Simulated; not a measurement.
Related calculations, starting from BaSrInSbO6 (F-43m).

Symmetry: F-43m, No. 216, cubic system. Conventional cell: a = 8.323 Å, b = 8.323 Å, c = 8.323 Å, α = 90.00°, β = 90.00°, γ = 90.00°. Nearest to Ba lie 12 O at 2.94 Å. Sr has 12 O at 2.94 Å nearest. In has 6 O at 2.16 Å nearest. Nearest to Sb lie 6 O at 2.00 Å. O has 1 Sb at 2.00 Å and 1 In at 2.16 Å and 2 Sr at 2.94 Å and 2 Ba at 2.94 Å nearest. Farther neighbours and most contacts between anions are not listed.

```cif
data_structure
_symmetry_space_group_name_H-M 'P 1'
_symmetry_Int_Tables_number 1
_cell_length_a 5.8856
_cell_length_b 5.8856
_cell_length_c 5.8856
_cell_angle_alpha 60.000
_cell_angle_beta 60.000
_cell_angle_gamma 60.000
_cell_volume 144.16
loop_
_atom_site_label
_atom_site_type_symbol
_atom_site_fract_x
_atom_site_fract_y
_atom_site_fract_z
_atom_site_occupancy
Ba1 Ba 0.25000 0.25000 0.25000 1
Sr2 Sr 0.75000 0.75000 0.75000 1
In3 In 0.00000 0.00000 0.00000 1
Sb4 Sb 0.50000 0.50000 0.50000 1
O5 O 0.74056 0.25944 0.25944 1
O6 O 0.25944 0.74056 0.74056 1
O7 O 0.74056 0.74056 0.25944 1
O8 O 0.25944 0.25944 0.74056 1
O9 O 0.25944 0.74056 0.25944 1
O10 O 0.74056 0.25944 0.74056 1
```

The cell and positions are those that the Materials Project relaxed with its own functionals (PBE, PBE+U or r2SCAN), kept fixed. Spin-orbit coupling is left out unless a run names it.

Gaps on one mesh (4×4×4 mesh, 601 empty bands, screening to 150 eV, PAW set soft_1 files) as the start is changed. Program: an electronic-structure code.

```tsv
run	U (eV)	start gap (eV)	G0W0 gap (eV)
PBE	0	0.789	2.123
PBE+U(In-d,5)	5	0.791	2.138
PBE+U(In-d,10)	10	0.793	2.151
```

Question: Fit the last column against U by a straight line and predict the withheld run, PBE+U(In-d,6) (U = 6). How good is the prediction?

Least squares: the means are x = 5 and y = 2.137 eV; Σ(x − x̄)(y − ȳ) = 0.141 and Σ(x − x̄)² = 50, so the slope is 0.002821.

G0W0: 2.123 +0.00282 x eV, with an r.m.s. residual of 0.001 eV. It predicts 2.140 eV; the run gave 2.141 eV, a miss of +0.001 eV, 4 % of the range of the series. The prediction is good.

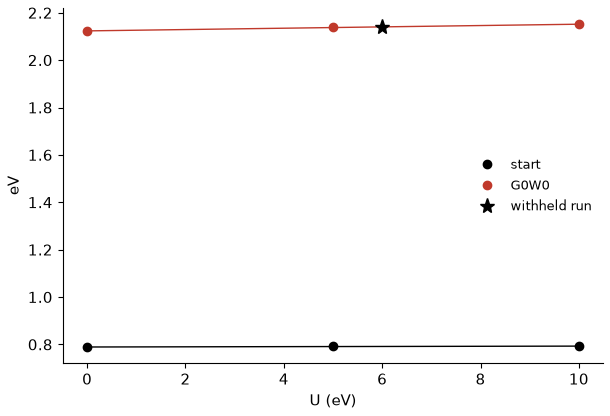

The fit and the withheld run.

The slopes are 0.000 (start) and 0.003 (G0W0) eV per unit.

Limits: not at the basis limit; no spin-orbit coupling; coarse k mesh.

Measured cost of this study's runs, whether or not they are used above (G0W0, BaSrInSbO6, 10 atoms, k-mesh 4×4×4, cutoff 420 eV, 601 empty bands, screening cutoff 150 eV, contour deformation), all on 1 × NVIDIA H100 80GB HBM3 (shared by up to 6 runs) with 2 threads of AMD EPYC 7R13 (Zen 3), shared host:

| level | runs | wall time |
| --- | --- | --- |
| PBE | 1 | 33 s |
| PBE+U | 3 | 21 to 28 s each |

[Paths, hosts, dates, memory and timing lines, banners, echoed tables and standing remarks are left out of the program output.]

[Logs are printed without paths, hosts, clocks, repeated set-up lines and the standing remarks that a program may print on its own settings, such as how far it seeks lower states.]

[Runs of the session that timed out or met a known fault of the program may be left out.]

[Cells called generated may have been cut or substituted from an entry of the Crystallography Open Database or the Materials Project.]

[Hosts, paths, dates, database ids (printed as entryN), source tags and the programs' standing remarks are cut or masked in the printed files.]
